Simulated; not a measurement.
HfC: geometry relaxation

System: HfC (Fm-3m, 2 atoms in the cell).
Method: DFT LDA, scalar-relativistic, plane waves, PAW, no spin polarisation.

The structure derives from an entry of the Crystallography Open Database. Figures and captions count atoms from 1; the log counts them from 0 in places.

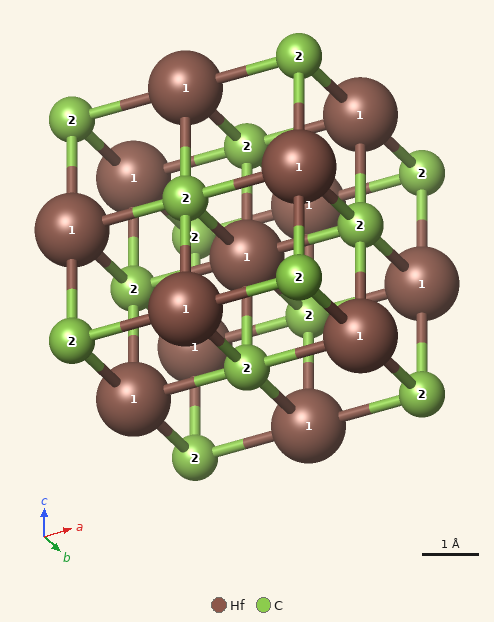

*The input geometry (ball-and-stick view of the cell 4 times as large as that of the calculation, set on its symmetry axes, seen at an oblique angle; atoms are numbered from 1 in the order of the input).*

### The input
```yaml
crystal:
  lattice:
    - [0.0, 2.325, 2.325]
    - [2.325, 0.0, 2.325]
    - [2.325, 2.325, 0.0]
  atoms:
    - { symbol: Hf, position: [0.5, 0.5, 0.5] }
    - { symbol: C, position: [0.0, 0.0, 0.0] }
basis:
  ecutwfc: 420
kpoints:
  mp_grid: { grid: [8, 8, 8] }
hamiltonian:
  xc: lda
scf:
  occupations: { method: gaussian, width: 0.1 }
output:
  forces: true
  stress: true
  eigenvalues: true
relax:
  adjacent_minimum: "off"
  f_tol: 0.05
  max_steps: 80
  cell: { stress_tol: 0.5 }
```

Command:
```bash
dft run input.yaml --threads 1 --pin off --max-ram 2560MiB --backend cpu --events-out ev --progress --plain --runs-dir out
```

### Output
```
Engine: dft, aarch64-unknown-linux-gnu
Pseudopotentials: kind: paw
Pseudopotential: Hf, paw, valence charge 26, recommended cutoff 420 eV (normal), Hf.paw
Pseudopotential: C, paw, valence charge 4, recommended cutoff 420 eV (normal), C.paw
Functional definition: SPW92
  exchange = slater_x
  correlation = pw_c
Crystal: 2 atoms, lattice volume = 25.136 Å³
Basis set: ecut = 420 eV, 531 PW (Γ)
Bands: 19, of which v1, the nominal top of the filled ones, is band 15 counted from 1 (14 counted from 0)
Symmetry: 48 space group operations
Space group: Fm-3m (ITA 225), of the structure as read, at distance tolerance 2.9e-5 Å
k-points: 29 of 512
Non-local potential: Hf, projectors of the file, l = 0: 3, l = 1: 2, l = 2: 2, l = 3: 3
Non-local potential: C, projectors of the file, l = 0: 2, l = 1: 2, l = 2: 1
PAW form: soft (Blöchl's): semilocal exchange-correlation on the pseudo side does not see the compensation charge
PAW frozen core: Hf, regenerated for the run's functional, and the local potential with it (the file was generated under x = pbe(κ = 0.804, μ = 0.2195149727645171), c = pbe(β = 0.06672455060314922))
PAW frozen core: C, regenerated for the run's functional, and the local potential with it (the file was generated under x = pbe(κ = 0.804, μ = 0.2195149727645171), c = pbe(β = 0.06672455060314922))
PAW one-centre angular grid: Hf, 590 points (default); XC on 64 Gauss nodes
PAW one-centre angular grid: C, 110 points (default); XC on 64 Gauss nodes
Initial density: superposition of atomic densities (neutral atoms: chi_scale 0, normalization atom), corrected by the library's trained network
Initial wavefunctions: pseudopotential atomic-orbital guess
Functional: x = slater, c = lda
SCF iter   1: F=—  HF=-15721.831349 eV  |F-HF|=—  |Δ(HF+E_count)|=         —  Δρ=8.05e-3  dr2=1.95e-2  ethr=1.77e-3  ⟨swp⟩=4.8  Hψ=2243  notcnv=0
preconditioner: auto → none  [insulator: Δε(μ)=0.195 eV  Ē_g=18.111 eV  σ=0.100 eV  W_gap=0.65  n_scr=14 (ndim 8)  ℏωp=39.2 eV  f_vac=0.000  D(μ)=0.38/eV (n_scr^D=0)  ε∞_Penn≈5.7]
SCF iter   2: F=—  HF=-15721.827121 eV  |F-HF|=—  |Δ(HF+E_count)|=   4.23e-3  Δρ=3.29e-3  dr2=2.41e-3  ethr=6.49e-5  ⟨swp⟩=1.2  Hψ=810  notcnv=0
SCF iter   3: F=—  HF=-15721.826626 eV  |F-HF|=—  |Δ(HF+E_count)|=   4.95e-4  Δρ=7.56e-4  dr2=1.27e-4  ethr=8.05e-6  ⟨swp⟩=2.0  Hψ=847  notcnv=0
SCF iter   4: F=—  HF=-15721.826495 eV  |F-HF|=—  |Δ(HF+E_count)|=   1.32e-4  Δρ=3.03e-4  dr2=1.07e-5  ethr=4.25e-7  ⟨swp⟩=2.2  Hψ=1019  notcnv=0
SCF iter   5: F=—  HF=-15721.826499 eV  |F-HF|=—  |Δ(HF+E_count)|=   4.16e-6  Δρ=3.92e-5  dr2=1.74e-7  ethr=3.56e-8  ⟨swp⟩=2.3  Hψ=717  notcnv=0
SCF iter   6: F=-15721.826499 eV  HF=-15721.826499 eV  |F-HF|=4.34e-9  |Δ(HF+E_count)|=   7.99e-8  Δρ=8.01e-6  dr2=4.88e-9  ethr=3.33e-10  ⟨swp⟩=7.1  Hψ=2989  notcnv=0
SCF 1 converged in 6 iterations: F = -15721.826499 eV  dr2 = 4.88e-9
  greatest PAW one-centre occupation: 0.998 electrons in one spin orbital (limit 2), on the Hf atom at site 0 (counted from 0), in its partial waves of l = 3
relax step   1: F+E_penalty+E_count = -15721.82649872 eV  Δ(F+E_penalty+E_count) = +0.000e0 eV  max|allowed force component| = 3.905e-29 eV/Å  Δτ_max = 0.0000 Å  P = -11.886 GPa  Ω = 25.136 Å³  (6 SCF iters, dr2 threshold 1.00e-7 eV, accepted)
Crystal: 2 atoms, lattice volume = 22.984 Å³
Basis set: ecut = 420 eV, 459 PW (Γ)
Initial density: handed on by an earlier stage of this run
Initial wavefunctions: those handed on with the density
iter 1 solved again at ethr=1.70e-4 eV; its pass at ethr=3.10e-3 eV (dr2=5.09e-2 eV) is discarded
SCF iter   1: F=—  HF=-15721.859378 eV  |F-HF|=—  |Δ(HF+E_count)|=         —  Δρ=1.38e-2  dr2=5.16e-2  ethr=1.70e-4  ⟨swp⟩=1.1  Hψ=3145  notcnv=0
preconditioner: auto → none  [insulator: Δε(μ)=0.153 eV  Ē_g=18.278 eV  σ=0.100 eV  W_gap=0.53  n_scr=14 (ndim 8)  ℏωp=41.0 eV  f_vac=0.000  D(μ)=0.37/eV (n_scr^D=0)  ε∞_Penn≈6.0]
SCF iter   2: F=—  HF=-15721.846998 eV  |F-HF|=—  |Δ(HF+E_count)|=   1.24e-2  Δρ=3.41e-3  dr2=3.29e-3  ethr=1.70e-4  ⟨swp⟩=2.0  Hψ=801  notcnv=0
SCF iter   3: F=—  HF=-15721.846340 eV  |F-HF|=—  |Δ(HF+E_count)|=   6.58e-4  Δρ=4.25e-4  dr2=2.49e-5  ethr=1.10e-5  ⟨swp⟩=2.1  Hψ=837  notcnv=0
SCF iter   4: F=—  HF=-15721.846370 eV  |F-HF|=—  |Δ(HF+E_count)|=   3.02e-5  Δρ=4.20e-4  dr2=2.04e-5  ethr=8.30e-8  ⟨swp⟩=2.3  Hψ=1011  notcnv=0
SCF iter   5: F=—  HF=-15721.846365 eV  |F-HF|=—  |Δ(HF+E_count)|=   5.03e-6  Δρ=5.66e-5  dr2=5.52e-7  ethr=6.80e-8  ⟨swp⟩=2.4  Hψ=982  notcnv=0
SCF iter   6: F=-15721.846365 eV  HF=-15721.846365 eV  |F-HF|=5.95e-10  |Δ(HF+E_count)|=   1.95e-7  Δρ=6.82e-6  dr2=6.60e-9  ethr=6.67e-10  ⟨swp⟩=6.2  Hψ=2652  notcnv=0
SCF 2 converged in 6 iterations: F = -15721.846365 eV  dr2 = 6.60e-9
relax step   2: F+E_penalty+E_count = -15721.84636527 eV  Δ(F+E_penalty+E_count) = -1.987e-2 eV  max|allowed force component| = 1.315e-29 eV/Å  Δτ_max = 0.0000 Å  P = +11.203 GPa  Ω = 22.984 Å³  energy of the carried Pulay correction = +3.907e-3 eV  (6 SCF iters, dr2 threshold 2.00e-7 eV, accepted)
Crystal: 2 atoms, lattice volume = 23.980 Å³
iter 1 solved again at ethr=4.65e-5 eV; its pass at ethr=3.10e-3 eV (dr2=1.39e-2 eV) is discarded
SCF iter   1: F=—  HF=-15721.879156 eV  |F-HF|=—  |Δ(HF+E_count)|=         —  Δρ=6.92e-3  dr2=1.39e-2  ethr=4.65e-5  ⟨swp⟩=1.9  Hψ=3092  notcnv=0
preconditioner: auto → none  [insulator: Δε(μ)=0.153 eV  Ē_g=18.256 eV  σ=0.100 eV  W_gap=0.53  n_scr=14 (ndim 8)  ℏωp=40.1 eV  f_vac=0.000  D(μ)=0.37/eV (n_scr^D=0)  ε∞_Penn≈5.8]
SCF iter   2: F=—  HF=-15721.875856 eV  |F-HF|=—  |Δ(HF+E_count)|=   3.30e-3  Δρ=1.67e-3  dr2=8.46e-4  ethr=4.64e-5  ⟨swp⟩=2.0  Hψ=698  notcnv=0
SCF iter   3: F=—  HF=-15721.875710 eV  |F-HF|=—  |Δ(HF+E_count)|=   1.46e-4  Δρ=2.86e-4  dr2=7.26e-6  ethr=2.82e-6  ⟨swp⟩=2.0  Hψ=930  notcnv=0
SCF iter   4: F=—  HF=-15721.875719 eV  |F-HF|=—  |Δ(HF+E_count)|=   8.84e-6  Δρ=4.76e-5  dr2=3.29e-7  ethr=2.42e-8  ⟨swp⟩=2.2  Hψ=960  notcnv=0
SCF iter   5: F=—  HF=-15721.875719 eV  |F-HF|=—  |Δ(HF+E_count)|=   6.18e-8  Δρ=3.18e-5  dr2=1.63e-7  ethr=1.10e-9  ⟨swp⟩=2.9  Hψ=1078  notcnv=0
SCF iter   6: F=-15721.875718 eV  HF=-15721.875718 eV  |F-HF|=6.37e-11  |Δ(HF+E_count)|=   2.41e-7  Δρ=1.18e-6  dr2=1.29e-10  ethr=5.42e-10  ⟨swp⟩=6.2  Hψ=2351  notcnv=0
SCF 3 converged in 6 iterations: F = -15721.875718 eV  dr2 = 1.29e-10
relax step   3: F+E_penalty+E_count = -15721.87571839 eV  Δ(F+E_penalty+E_count) = -2.935e-2 eV  max|allowed force component| = 9.236e-30 eV/Å  Δτ_max = 0.0000 Å  P = -0.754 GPa  Ω = 23.980 Å³  energy of the carried Pulay correction = +2.056e-3 eV  (6 SCF iters, dr2 threshold 2.00e-7 eV, accepted)
Crystal: 2 atoms, lattice volume = 23.915 Å³
iter 1 solved again at ethr=1.94e-7 eV; its pass at ethr=3.10e-3 eV (dr2=5.83e-5 eV) is discarded
SCF iter   1: F=—  HF=-15721.876014 eV  |F-HF|=—  |Δ(HF+E_count)|=         —  Δρ=4.31e-4  dr2=5.35e-5  ethr=1.94e-7  ⟨swp⟩=2.0  Hψ=2856  notcnv=0
preconditioner: auto → none  [insulator: Δε(μ)=0.169 eV  Ē_g=18.225 eV  σ=0.100 eV  W_gap=0.57  n_scr=14 (ndim 8)  ℏωp=40.2 eV  f_vac=0.000  D(μ)=0.38/eV (n_scr^D=0)  ε∞_Penn≈5.9]
SCF iter   2: F=—  HF=-15721.876001 eV  |F-HF|=—  |Δ(HF+E_count)|=   1.26e-5  Δρ=1.04e-4  dr2=3.30e-6  ethr=1.78e-7  ⟨swp⟩=2.0  Hψ=701  notcnv=0
iter 3 did not close the SCF: its close was put off for the readings that it lacked (scf_convergence_deferred on its scf_iter line)
SCF iter   3: F=-15721.876000 eV  HF=-15721.876000 eV  |F-HF|=3.96e-8  |Δ(HF+E_count)|=   5.87e-7  Δρ=1.75e-5  dr2=2.85e-8  ethr=1.10e-8  ⟨swp⟩=2.0  Hψ=964  notcnv=0
iter 4 did not close the SCF: its close was put off for the readings that it lacked (scf_convergence_deferred on its scf_iter line)
SCF iter   4: F=-15721.876000 eV  HF=-15721.876000 eV  |F-HF|=1.10e-9  |Δ(HF+E_count)|=   4.58e-8  Δρ=1.37e-6  dr2=2.35e-10  ethr=9.51e-11  ⟨swp⟩=2.1  Hψ=942  notcnv=0
iter 5 did not close the SCF: its close was put off for the readings that it lacked (scf_convergence_deferred on its scf_iter line)
SCF iter   5: F=-15721.876000 eV  HF=-15721.876000 eV  |F-HF|=1.06e-9  |Δ(HF+E_count)|=  2.18e-11  Δρ=1.25e-6  dr2=2.60e-10  ethr=1.00e-12  ⟨swp⟩=3.0  Hψ=1153  notcnv=0
SCF iter   6: F=-15721.876000 eV  HF=-15721.876000 eV  |F-HF|=5.82e-11  |Δ(HF+E_count)|=  3.53e-10  Δρ=3.31e-7  dr2=1.86e-11  ethr=1.00e-12  ⟨swp⟩=2.1  Hψ=1816  notcnv=0
SCF 4 converged in 6 iterations: F = -15721.876000 eV  dr2 = 1.86e-11
relax step   4: F+E_penalty+E_count = -15721.87600048 eV  Δ(F+E_penalty+E_count) = -2.821e-4 eV  max|allowed force component| = 4.759e-29 eV/Å  Δτ_max = 0.0000 Å  P = -0.043 GPa  Ω = 23.915 Å³  energy of the carried Pulay correction = +2.175e-3 eV  (6 SCF iters, dr2 threshold 2.00e-7 eV, accepted)
Initial wavefunctions: pseudopotential atomic-orbital guess (no wavefunctions were taken with the density)
iter 1 solved again at ethr=4.55e-9 eV; its pass at ethr=3.10e-3 eV (dr2=1.37e-6 eV) is discarded
SCF iter   1: F=—  HF=-15721.874162 eV  |F-HF|=—  |Δ(HF+E_count)|=         —  Δρ=1.83e-4  dr2=1.42e-6  ethr=4.55e-9  ⟨swp⟩=4.2  Hψ=4275  notcnv=0
preconditioner: auto → none  [insulator: Δε(μ)=0.168 eV  Ē_g=18.227 eV  σ=0.100 eV  W_gap=0.57  n_scr=14 (ndim 8)  ℏωp=40.2 eV  f_vac=0.000  D(μ)=0.38/eV (n_scr^D=0)  ε∞_Penn≈5.9]
SCF iter   2: F=—  HF=-15721.874162 eV  |F-HF|=—  |Δ(HF+E_count)|=   5.13e-8  Δρ=9.06e-5  dr2=3.14e-7  ethr=4.55e-9  ⟨swp⟩=2.0  Hψ=986  notcnv=0
SCF iter   3: F=—  HF=-15721.874162 eV  |F-HF|=—  |Δ(HF+E_count)|=   1.08e-7  Δρ=4.17e-5  dr2=4.87e-8  ethr=1.05e-9  ⟨swp⟩=2.0  Hψ=956  notcnv=0
iter 4 did not close the SCF: its close was put off for the readings that it lacked (scf_convergence_deferred on its scf_iter line)
SCF iter   4: F=-15721.874162 eV  HF=-15721.874162 eV  |F-HF|=8.99e-10  |Δ(HF+E_count)|=   4.37e-8  Δρ=6.82e-6  dr2=1.59e-9  ethr=1.62e-10  ⟨swp⟩=2.2  Hψ=848  notcnv=0
iter 5 did not close the SCF: its close was put off for the readings that it lacked (scf_convergence_deferred on its scf_iter line)
SCF iter   5: F=-15721.874162 eV  HF=-15721.874162 eV  |F-HF|=7.28e-12  |Δ(HF+E_count)|=   1.50e-9  Δρ=5.26e-7  dr2=1.42e-11  ethr=5.31e-12  ⟨swp⟩=2.0  Hψ=849  notcnv=0
SCF iter   6: F=-15721.874162 eV  HF=-15721.874162 eV  |F-HF|=3.64e-12  |Δ(HF+E_count)|=  3.64e-12  Δρ=4.80e-8  dr2=2.89e-13  ethr=1.00e-12  ⟨swp⟩=3.3  Hψ=1952  notcnv=0
SCF 5 converged in 6 iterations: F = -15721.874162 eV  dr2 = 2.89e-13
relax step   5: F+E_penalty+E_count = -15721.87416195 eV  Δ(F+E_penalty+E_count) = +1.839e-3 eV  max|allowed force component| = 1.557e-28 eV/Å  Δτ_max = 0.0000 Å  P = -0.124 GPa  Ω = 23.915 Å³  stress off target by 1.24e-1 GPa  SCF on the basis re-selected at this cell (its energy is not comparable with the rows above)  (6 SCF iters)
```

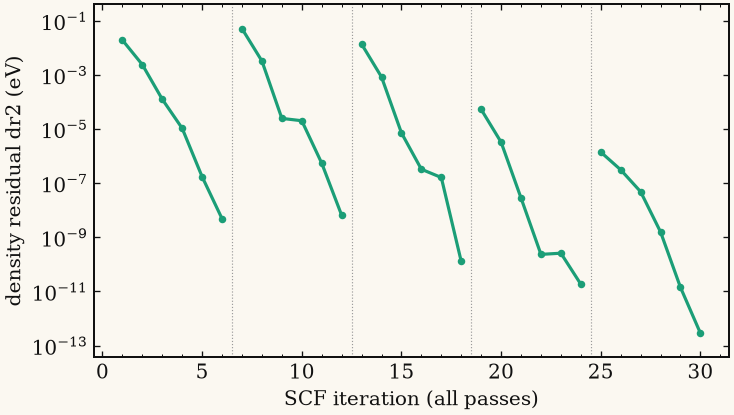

*Convergence of the self-consistent field: density residual dr2 against the SCF iteration. The dotted lines part the SCF passes of the relaxation: geometry steps, rejected trials and re-solves on a re-selected basis.*

The 5 passes take 6 iterations each, 30 in all.

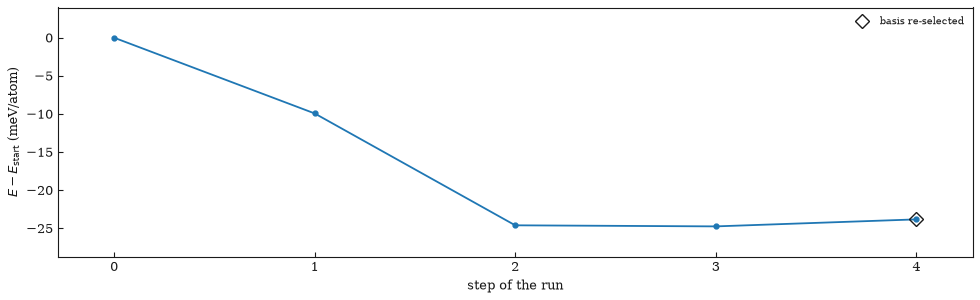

*Progress of the relaxation, step by step (the first geometry is step 0 here and step 1 in the log).*

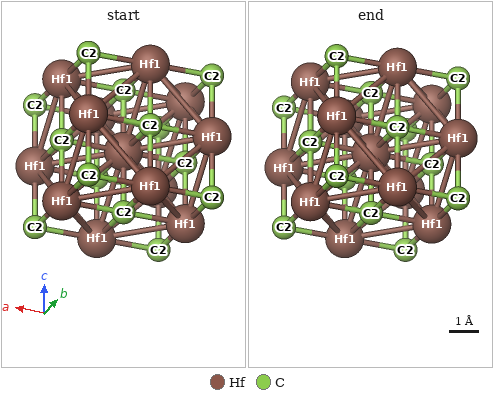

*Before (left) and after (right) the relaxation, at one scale (ball-and-stick view of the cell 4 times as large as that of the calculation, set on its symmetry axes, seen at an oblique angle).*

The atoms keep their places relative to the cell (all moves are under 0.005 Å). Cell: a = b = c 4.650 → 4.573 Å (−1.6 %). Volume −4.9 %. Among the contacts that change: Hf1–Hf1 3.288 → 3.234 Å, Hf1–C2 2.325 → 2.287 Å. The space group stays Fm-3m (No. 225). The energy falls by 24.8 meV per atom in 3 geometry steps. All forces vanish by symmetry, so only the cell relaxes. Pressure: −11.89 GPa at the start and −0.12 GPa at the end. A last SCF at the same geometry on a re-selected plane-wave basis shifts the energy by +0.9 meV per atom. (Atoms are counted from 1 in the order of the input.)

```
basis re-selected at this cell: Δ(F+E_penalty+E_count) = +1.839e-3 eV, ΔP = -0.081 GPa vs the last step (what re-selecting the basis moved, of the pressure what is left beyond the Pulay correction that the steps carried, after the strain that the cell walked since its last selection, with what the two solves' SCF thresholds leave and, on support functions, any second-order correction that the steps lacked; it is no measure of the basis error at this ecutwfc). This SCF's stress stands 1.24e-1 GPa from its target on what of the cell is left free (relax.cell.stress_tol is 5.00e-1 GPa) and its largest allowed force component is 1.56e-28 eV/Å (relax.f_tol is 5.00e-2 eV/Å): within both
SCF converged after 6 iterations
Free energy (F): -15721.874162 eV
Harris-Foulkes:  -15721.874162 eV  (|F-HF|=3.64e-12)
Internal energy: -15721.872278 eV  (E = F + TS)
E sigma→0 (E₀):  -15721.873220 eV
Entropy (-TS):   -0.001884 eV (-0.942 meV/atom)
Fermi energy:    20.849261 eV
--- Per-component energies (eV) ---
  E_band       = 138.247226
  E_kinetic    = 515.413672
  E_local      = -4867.847227  (includes V_loc(G=0)·N_el)
  E_nonlocal   = -1203.855371
  E_hartree    = 2308.817353
  E_xc         = -347.226753
  E_vxc        = -328.502783  (∫ρ·V_xc dr)
  E_paw        = -6778.156936  (= ΣΔE_a)
  E_vpaw       = 1405.404250  (= ΣTr[D̂ρ^β])
  E_aug_tail   = 0.000007  (compensation charges beyond the density's cutoff)
  E_ewald      = -5351.537098
  E_core_change = 2.520075  (= ΣΔE_core)
  E_smearing   = -0.001884  (= −TS)
  E_closure    = 0.000000  (closes the sum)
  Σ components = -15721.874162   (vs F -15721.874162, Δ=0.00e0)
--- Forces (eV/Å), atoms counted from 1 ---
  atom   1  Hf     0.00000000    -0.00000000     0.00000000
  atom   2  C     -0.00000000     0.00000000     0.00000000
  max |Σ_I F_I| component: 2.95e-28 eV/Å
--- Stress (GPa, compression-positive) ---
       -0.123700      -0.000000      -0.000000
       -0.000000      -0.123700      -0.000000
       -0.000000      -0.000000      -0.123700
  P = ⅓ Tr σ = -0.1237 GPa (-1.237 kbar)
--- Band table (eV; the first three rows and the last of 29) ---
  k-point 0: bands = ["-40.0176", "-8.4629", "-8.4629", "-8.4629", "8.4508", "9.9751", "9.9794", "9.9794", "9.9794", "10.0788", "10.0788", "10.0788", "21.9988", "21.9988", "21.9988", "22.1681", "22.1681", "22.1681", "24.3269"]
  k-point 1: bands = ["-40.0100", "-8.5913", "-8.4750", "-8.4750", "8.8588", "9.9811", "9.9899", "9.9900", "9.9900", "10.0690", "10.0690", "10.0792", "20.0748", "20.5534", "20.5534", "22.7743", "22.7743", "23.2442", "26.0058"]
  k-point 2: bands = ["-39.9917", "-8.8884", "-8.5038", "-8.5038", "9.7268", "9.9994", "10.0153", "10.0153", "10.0483", "10.0483", "10.0802", "10.2421", "17.8283", "19.0172", "19.0172", "23.9350", "23.9350", "23.9922", "28.7301"]
  k-point 28: bands = ["-39.9482", "-8.9657", "-8.9657", "-8.7589", "9.9516", "10.0093", "10.0174", "10.0174", "10.0448", "10.0471", "10.0471", "11.3470", "17.7819", "18.1474", "18.1474", "24.6405", "24.6405", "27.8846", "28.3120"]
--- Relaxed structure (4 steps of the walk, 4 accepted, 1 SCFs on fresh bases) ---
  F+E_penalty+E_count = -15721.87416195 eV   max|allowed force component| = 1.557e-28 eV/Å   (the final SCF, on the basis selected at the relaxed cell)
  cell:  # Å, volume = 23.9151 Å³
    - [1.5286116098686768e-33, 2.286726013427456, 2.286726013427456]
    - [2.286726013427456, 2.0381488131582354e-34, 2.286726013427456]
    - [2.286726013427456, 2.286726013427456, 2.0891025334871916e-33]
  atoms:
    - { symbol: Hf, position: [0.49999999999999994, 0.49999999999999994, 0.49999999999999994] }
    - { symbol: C, position: [6.902974711084246e-36, -9.491590227733855e-36, -1.1217333905505392e-35] }
```

### Trajectory as extended XYZ (Å, eV, eV/Å), 5 frames, from step=1 to step=5
```
2
Lattice="0.0000 2.3250 2.3250 2.3250 0.0000 2.3250 2.3250 2.3250 0.0000" Properties=species:S:1:pos:R:3:forces:R:3 step=1 energy=-15721.82650 pressure_GPa=-11.89
Hf    2.3250    2.3250    2.3250    0.0000   0.0000   0.0000
C     0.0000    0.0000    0.0000    0.0000   0.0000   0.0000
2
Lattice="0.0000 2.2567 2.2567 2.2567 0.0000 2.2567 2.2567 2.2567 0.0000" Properties=species:S:1:pos:R:3:forces:R:3 step=2 energy=-15721.84636 pressure_GPa=11.20
Hf    2.2567    2.2567    2.2567    0.0000   0.0000   0.0000
C     0.0000    0.0000    0.0000    0.0000   0.0000   0.0000
2
Lattice="0.0000 2.2888 2.2888 2.2888 0.0000 2.2888 2.2888 2.2888 0.0000" Properties=species:S:1:pos:R:3:forces:R:3 step=3 energy=-15721.87572 pressure_GPa=-0.75
Hf    2.2888    2.2888    2.2888    0.0000   0.0000   0.0000
C     0.0000    0.0000    0.0000    0.0000   0.0000   0.0000
2
Lattice="0.0000 2.2867 2.2867 2.2867 0.0000 2.2867 2.2867 2.2867 0.0000" Properties=species:S:1:pos:R:3:forces:R:3 step=4 energy=-15721.87600 pressure_GPa=-0.04
Hf    2.2867    2.2867    2.2867    0.0000   0.0000   0.0000
C     0.0000    0.0000    0.0000    0.0000   0.0000   0.0000
2
Lattice="0.0000 2.2867 2.2867 2.2867 0.0000 2.2867 2.2867 2.2867 0.0000" Properties=species:S:1:pos:R:3:forces:R:3 step=5 energy=-15721.87416 pressure_GPa=-0.12
Hf    2.2867    2.2867    2.2867    0.0000   0.0000   0.0000
C     0.0000    0.0000    0.0000    0.0000   0.0000   0.0000
```

### Summary

| quantity | value |
| --- | --- |
| outcome | converged |
| space group (tolerance 0.01 Å) | Fm-3m (225) |
| electrons treated | 30 |
| free energy | −15721.8742 eV |
| Fermi energy | 20.849 eV |
| gap on the k-point mesh | none (metallic) |
| pressure | −0.12 GPa |
| final volume | 23.92 Å³ |
| largest force (length of the vector) at the end | under 0.001 eV/Å |
| final cell | a = 3.234 Å, b = 3.234 Å, c = 3.234 Å, α = 60.00°, β = 60.00°, γ = 60.00° |
| hardware | 1 thread of Arm Neoverse V2, 24 GiB of memory available, shared host |
| wall time | 4.7 s |
| peak memory | 0.29 GiB |

### Remarks

Spin–orbit coupling is left out, which matters for Hf.
